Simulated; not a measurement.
# Relaxation around B on the Si site in Si₃N₄

B on the Si site in Si₃N₄, a crystal with space group P6₃/m: neutral, in a supercell of 126 atoms whose total spin moment was set to 1 μB. The atoms were relaxed with PBEsol.

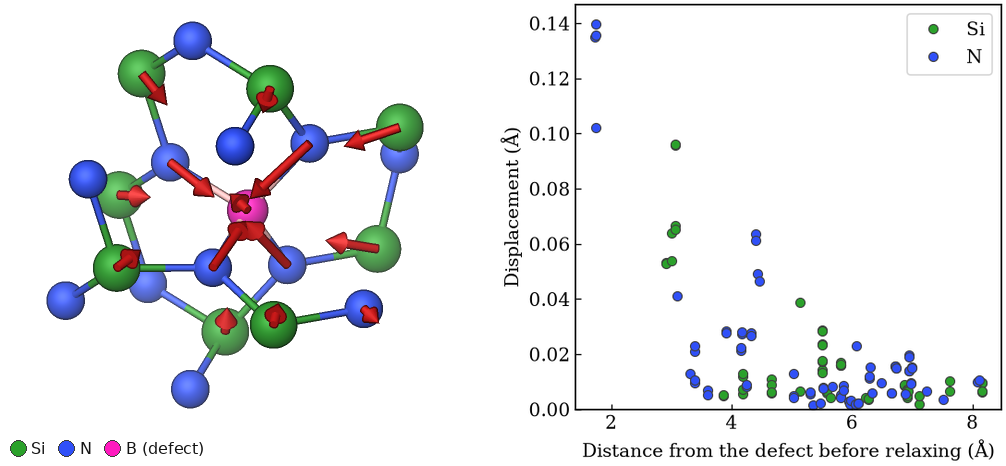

Left: the surroundings of the defect before relaxing, with arrows 11 times as long as the displacements. Right: how far each other atom moves.

The nearest neighbours of the B atom are four N. Their distance from it shrinks from 1.74 to 1.61 Å on average. The largest displacement of another atom is 0.14 Å; beyond 4.4 Å, half the shortest distance between a defect and its periodic image, no atom moves by more than 0.07 Å.

Cost of the run (relaxation of atoms, PBEsol, spin-polarised, Si53BN72, 126 atoms, k-mesh 1×1×1, cutoff 420 eV): 5.5 min of wall time on 8 threads of Arm Neoverse V2, shared host.
